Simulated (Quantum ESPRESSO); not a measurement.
# Angle-resolved view of bilayer GeS, part 9 of 9

Wanted: the bands by layer, the work function or ionisation potential, and valence spectra of bilayer GeS.

Quantum ESPRESSO 7.5; DFT, PBEsol, plane waves, ultrasoft GBRV pseudopotentials, scalar-relativistic (the session's first sound run).

So far. Step 2 (The crystal that the slab is cut from: self-consistent …): At this level the gap is 1.05 eV on the k-mesh of the self-consistent run, which can miss the band edges.

**11. With spin–orbit coupling: planar potential**

Level of this step: DFT, PBEsol, plane waves, norm-conserving PseudoDojo pseudopotentials, with spin-orbit coupling (Quantum ESPRESSO).

pp.x writes the bare plus Hartree potential and average.x takes its planar mean, whose flat part in the vacuum is the vacuum level.

pp.in

```
&inputpp
  prefix = 'pes'
  outdir = './tmp'
  filplot = 'v.dat'
  plot_num = 11
/
```

average.in

```
1
v.dat
1.0
400
3
3.779
```

Run with:

```
> OMP_NUM_THREADS=1 pp.x -in pp.in > pp.out
> OMP_NUM_THREADS=1 average.x < average.in > average.out
```

The program printed:

```text
[banner, memory and clock lines left out]
Program POST-PROC v.7.5 starts

          URL

     ./tmp/pes.save/

     IMPORTANT: XC functional enforced from input :
     Exchange-correlation= PBESOL
                           (   1   4  10   8   0   0   0)
     Any further DFT definition will be discarded
     Please, verify this is what you really want

     G-vector sticks info

     Calling punch_plot, plot_num =  11
     Writing data to file  v.dat
     Message from routine chdens:
     namelist plot not found or invalid, exiting
```

Run time: 3.9 s. Hardware: 1 MPI rank of Intel Xeon Platinum 8488C (Sapphire Rapids), shared host.

Numbers from this step:

- ionisation potential, upper face: 4.976 eV
- upper vacuum level less the lowest empty level (Kohn–Sham affinity): 3.575 eV
- ionisation potential, lower face: 4.976 eV

The planar mean, electrostatic potential oscillates, so the rows of the table below give means over windows of 2.5 Å about each position, cut where the curve ends. Its maxima inside the range that stand out by 2 % of the span (Å: eV): 8.9: 1.71, 11.5: 2.71, 14.0: 1.71. Its minima: 7.9: -13.1, 10.1: -13.1, 12.8: -13.1, 15.1: -13.1.

From the valence-band maximum. Table of planar mean, electrostatic potential by z; means over each step:

| z (Å) | planar mean, electrostatic potential (eV) |
| --- | --- |
| 0.0 | 4.98 |
| 2.5 | 4.98 |
| 5.0 | 4.89 |
| 7.5 | -4.08 |
| 10.0 | -4.55 |
| 12.5 | -4.36 |
| 15.0 | -4.45 |
| 17.5 | 4.66 |
| 20.0 | 4.98 |
| 22.5 | 4.98 |

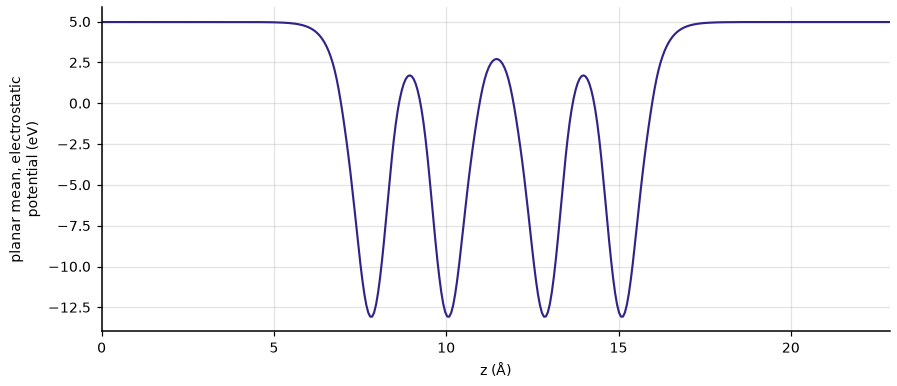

Planar mean, electrostatic potential against z.

**12. With spin–orbit coupling**

Spin–orbit coupling splits and shifts levels of heavy atoms, so the bands are solved again with spinors.

bands.in

```
&control
  calculation = 'bands'
  prefix = 'pes'
  outdir = './tmp'
  pseudo_dir = './pp'
  verbosity = 'high'
/
&system
  ibrav = 0
  nat = 8
  ntyp = 2
  ecutwfc = 78.0
  ecutrho = 312.0
  occupations = 'smearing'
  nbnd = 102
  smearing = 'fd'
  degauss = 0.00147
  noncolin = .true.
  lspinorb = .true.
/
&electrons
  conv_thr = 4.8e-08
  mixing_beta = 0.3
  electron_maxstep = 120
  mixing_mode = 'local-TF'
  diago_full_acc = .true.
/
ATOMIC_SPECIES
Ge 72.6300 Ge.upf
S 32.0600 S.upf
CELL_PARAMETERS angstrom
 3.645999740 0.000000000 0.000000000
 0.000000000 4.298998300 0.000000000
 0.000000000 0.000000000 22.921539940
ATOMIC_POSITIONS crystal
Ge 0.750000000 0.879768170 0.666111500
S 0.250000000 0.502396450 0.656122480
S 0.750000000 0.002701930 0.564058010
Ge 0.250000000 0.377970730 0.553094230
Ge 0.750000000 0.622029270 0.446905770
S 0.250000000 0.997298070 0.435941990
S 0.750000000 0.497603550 0.343877520
Ge 0.250000000 0.120231830 0.333888500
K_POINTS crystal
61
 0.50000000 0.00000000 0.00000000 1
 0.46666667 0.00000000 0.00000000 1
 0.43333333 0.00000000 0.00000000 1
 0.40000000 0.00000000 0.00000000 1
 0.36666667 0.00000000 0.00000000 1
 0.33333333 0.00000000 0.00000000 1
 ! [... 53 more points ...]
 0.50000000 0.03333333 0.00000000 1
 0.50000000 0.00000000 0.00000000 1
```

Run with:

```
> OMP_NUM_THREADS=1 mpirun -n 4 pw.x -nk 4 -in bands.in > bands.out
```

The program printed:

```text
[banner, memory and clock lines left out]
Program PWSCF v.7.5 starts

          URL

     Atomic positions and unit cell read from directory:
     ./tmp/pes.save/

     Message from routine setup:
     using ibrav=0 with symmetry is DISCOURAGED, use correct ibrav instead

     G-vector sticks info

     bravais-lattice index     =            0
     lattice parameter (alat)  =       6.8899  a.u.
     unit-cell volume          =    2424.5118 (a.u.)^3
     number of atoms/cell      =            8
     number of atomic types    =            2
     number of electrons       =        80.00
     number of Kohn-Sham states=          102
     kinetic-energy cutoff     =      78.0000  Ry
     charge density cutoff     =     312.0000  Ry
     Exchange-correlation= PBESOL
                           (   1   4  10   8   0   0   0)
     Non magnetic calculation with spin-orbit

     celldm(1)=   6.889941  celldm(2)=   0.000000  celldm(3)=   0.000000
     celldm(4)=   0.000000  celldm(5)=   0.000000  celldm(6)=   0.000000

     crystal axes: (cart. coord. in units of alat)
               a(1) = (   1.000000   0.000000   0.000000 )
               a(2) = (   0.000000   1.179100   0.000000 )
               a(3) = (   0.000000   0.000000   6.286764 )

     reciprocal axes: (cart. coord. in units 2 pi/alat)
               b(1) = (  1.000000  0.000000  0.000000 )
               b(2) = (  0.000000  0.848104  0.000000 )
               b(3) = (  0.000000  0.000000  0.159064 )

     PseudoPot. # 1 for Ge read from file:
     ./pp/Ge.upf
     Pseudo is Norm-conserving + core correction, Zval = 14.0
     Generated using ONCVPSP code by D. R. Hamann
     Using radial grid of 1560 points, 10 beta functions with:
                l(1) =   0
                l(2) =   0
                l(3) =   1
[...]
PseudoPot. # 2 for S  read from file:
     ./pp/S.upf
     Pseudo is Norm-conserving + core correction, Zval =  6.0
     Generated using ONCVPSP code by D. R. Hamann
     Using radial grid of 1146 points, 10 beta functions with:
[...]
l(9) =   2
               l(10) =   2

     atomic species   valence    mass     pseudopotential
     Ge               14.00    72.63000     Ge( 1.00)
     S                 6.00    32.06000     S ( 1.00)

      4 Sym. Ops., with inversion, found ( 2 have fractional translation)

                                    s                        frac. trans.

      isym =  1     identity

 cryst.   s( 1) = (     1          0          0      )
                  (     0          1          0      )
                  (     0          0          1      )

 cart.    s( 1) = (  1.0000000  0.0000000  0.0000000 )
                  (  0.0000000  1.0000000  0.0000000 )
[...]
isym =  2     180 deg rotation - cart. axis [1,0,0]

 cryst.   s( 2) = (     1          0          0      )    f =(  0.5000000 )
[...]
isym =  3     inversion

 cryst.   s( 3) = (    -1          0          0      )
[...]
cart.    s( 3) = ( -1.0000000  0.0000000  0.0000000 )
                  (  0.0000000 -1.0000000  0.0000000 )
                  (  0.0000000  0.0000000 -1.0000000 )

      isym =  4     inv. 180 deg rotation - cart. axis [1,0,0]

 cryst.   s( 4) = (    -1          0          0      )    f =(  0.5000000 )
[...]
cart.    s( 4) = ( -1.0000000  0.0000000  0.0000000 )    f =(  0.5000000 )
                  (  0.0000000  1.0000000  0.0000000 )       (  0.0000000 )
                  (  0.0000000  0.0000000  1.0000000 )       (  0.0000000 )

   Cartesian axes

     site n.     atom                  positions (alat units)
         1        Ge     tau(   1) = (   0.7500000   1.0373347   4.1876858  )
         2        S      tau(   2) = (   0.2500000   0.5923757   4.1248872  )
         3        S      tau(   3) = (   0.7500000   0.0031858   3.5460996  )
         4        Ge     tau(   4) = (   0.2500000   0.4456653   3.4771729  )
         5        Ge     tau(   5) = (   0.7500000   0.7334347   2.8095911  )
         6        S      tau(   6) = (   0.2500000   1.1759142   2.7406644  )
[...]
Crystallographic axes

     site n.     atom                  positions (cryst. coord.)
[...]
5        Ge     tau(   5) = (  0.7500000  0.6220293  0.4469058  )
         6        S      tau(   6) = (  0.2500000  0.9972981  0.4359420  )
         7        S      tau(   7) = (  0.7500000  0.4976036  0.3438775  )
         8        Ge     tau(   8) = (  0.2500000  0.1202318  0.3338885  )

     number of k points=    61  Fermi-Dirac smearing, width (Ry)=  0.0015
                       cart. coord. in units 2pi/alat
        k(    1) = (   0.5000000   0.0000000   0.0000000), wk =   0.0163934
        k(    2) = (   0.4666667   0.0000000   0.0000000), wk =   0.0163934
        k(    3) = (   0.4333333   0.0000000   0.0000000), wk =   0.0163934
[...]
cryst. coord.
[...]
k(   60) = (   0.5000000   0.0333333   0.0000000), wk =   0.0163934
        k(   61) = (   0.5000000   0.0000000   0.0000000), wk =   0.0163934

     Dense  grid:   225537 G-vectors     FFT dimensions: (  40,  45, 243)

     Dynamical RAM for                 wfc:      87.79 MB

     Dynamical RAM for     wfc (w. buffer):      87.79 MB

     Dynamical RAM for           str. fact:       6.88 MB

     Dynamical RAM for           local pot:       0.00 MB

     Dynamical RAM for          nlocal pot:     117.06 MB

     Dynamical RAM for                qrad:       7.43 MB

     Dynamical RAM for          rho,v,vnew:      81.34 MB

     Dynamical RAM for           G-vectors:      14.63 MB

     Dynamical RAM for          h,s,v(r/c):       1.91 MB

     Dynamical RAM for          <psi|beta>:       0.85 MB

     Dynamical RAM for                 psi:     175.59 MB

     Dynamical RAM for                hpsi:     175.59 MB

     Dynamical RAM for      wfcinit/wfcrot:     131.93 MB

     The potential is recalculated from file :
     ./tmp/pes.save/charge-density

     Starting wfcs are  104 randomized atomic wfcs

     Band Structure Calculation
     Davidson diagonalization with overlap

     Computing kpt #:     1  of    16 on this pool

     Computing kpt #:     2  of    16 on this pool

     Computing kpt #:     3  of    16 on this pool
```

Wall time 7.9 min (4 MPI ranks).

The run was cut off at its time limit.

**13. What came out**

- ionisation potential: 4.96 eV
- electron affinity (Kohn–Sham): 3.59 eV

**Reading.** The valence top of bilayer GeS lies 4.96 eV below the vacuum and the lowest empty level 3.59 eV without spin–orbit coupling (4.98 and 3.57 eV with it). The gap on the path is indirect, from a point between Γ and Y to a point between X and Γ. The scalar-relativistic gap is 0.36 eV wider than in the crystal as given, the usual direction, since the bands that disperse along the stacking narrow in few sheets; relaxation of the sheet may add to it. At 21.2 eV the valence spectrum has its highest listed peaks within 10.8 eV at 1.1 eV (S 3p), 2.3 eV (S 3p) and 3.7 eV (S 3p). At 1486.7 eV the valence spectrum has its highest listed peaks within 13 eV at 1.0 eV (mixed, Ge 4s leading), 2.6 eV (S 3p), 3.7 eV (mixed, S 3p leading), 7.9 eV (Ge 4s) and 12.7 eV (S 3s), and the deeper Ge 3d line at 24.2 eV is higher still (without the spin–orbit splitting that a measurement shows). The shell named is the one with most of the intensity, cross sections included, not always the one with most states there. In the main run, from 1486.7 eV towards hard X-rays the Ge 4s share grows by 28 points, as its cross section falls more slowly with photon energy than those of the shells it gains on. The in-plane lattice is the parent's, not this functional's own, and band edges are sensitive to such strain. Where the k-mesh misses a band edge that the path finds, ionisation potential and affinity are moved to the path's edges (step: bands potential). Semilocal functionals put filled localised shells such as Ge 3d too near the top of the filled states. The affinity uses the Kohn–Sham gap, which is too small, so the true affinity is lower and the true ionisation potential usually higher.

[Logs are printed without paths, hosts, clocks, repeated set-up lines and the standing remarks that a program may print on its own settings, such as how far it seeks lower states.]

[Hosts, paths, dates, database ids (printed as entryN), source tags and the programs' standing remarks are cut or masked in the printed files.]

[Maps of the electrostatic potential energy from the unnamed code leave out the sawtooth potential of an applied field or a dipole correction, so their vacuum need not be flat; work functions include it.]
